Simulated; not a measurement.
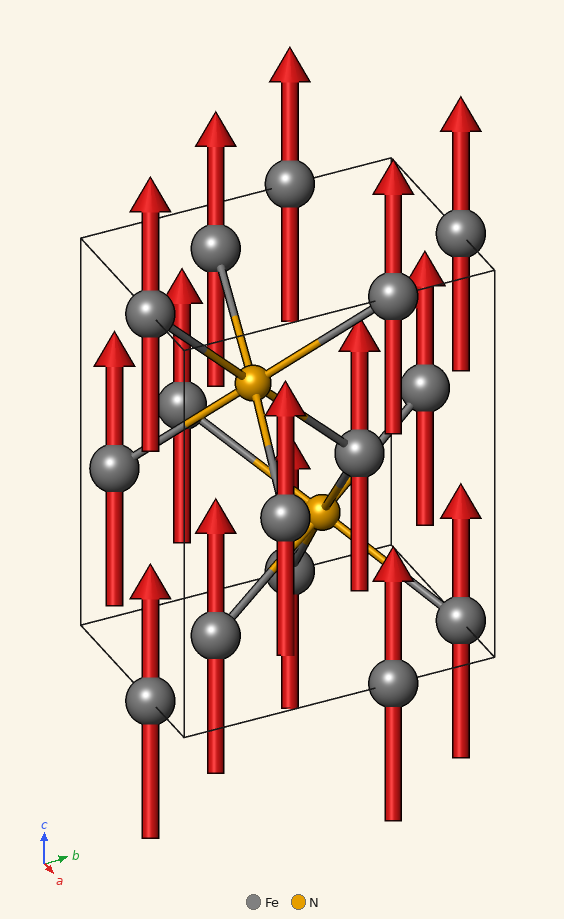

Ball-and-stick drawing of the structure, looking slightly off an axis. The simulation cell is outlined; an atom on or near a face, edge or corner is repeated at each equivalent position. Arrows are the site magnetic moments above 0.25 μB (those induced on non-metal atoms are left out); longer means larger, and red and blue are up and down (without spin-orbit coupling the axis itself is arbitrary).

This is the state reached for Fe3N. Setup: unnamed code, DFT PBEsol, scalar-relativistic, plane waves, PAW; a cutoff energy of 420 eV, a 12×12×8 mesh of k-points, Gaussian smearing of 0.1 eV, collinear spins.

### Classify the order and state the moments.

Ferromagnetic (within this cell). Site moments: 6 Fe +1.8 μB. The net spin moment of the whole cell is 11.5 μB, including what lies between the atoms and on sites without an arrow.

The structure was taken from a structure as deposited in the Crystallography Open Database. The final geometry of a relaxation with the program, DFT PBEsol, scalar-relativistic, plane waves, PAW is shown.

Cost: a run of the PBEsol cell relaxation behind this (8 atoms in its input) took 5.9 min (wall time) on 2 threads of Intel Xeon Platinum 8259CL (Skylake/Cascade Lake), with a peak memory of 1 GiB. The host was shared, so the time is rough. The program was a development build.
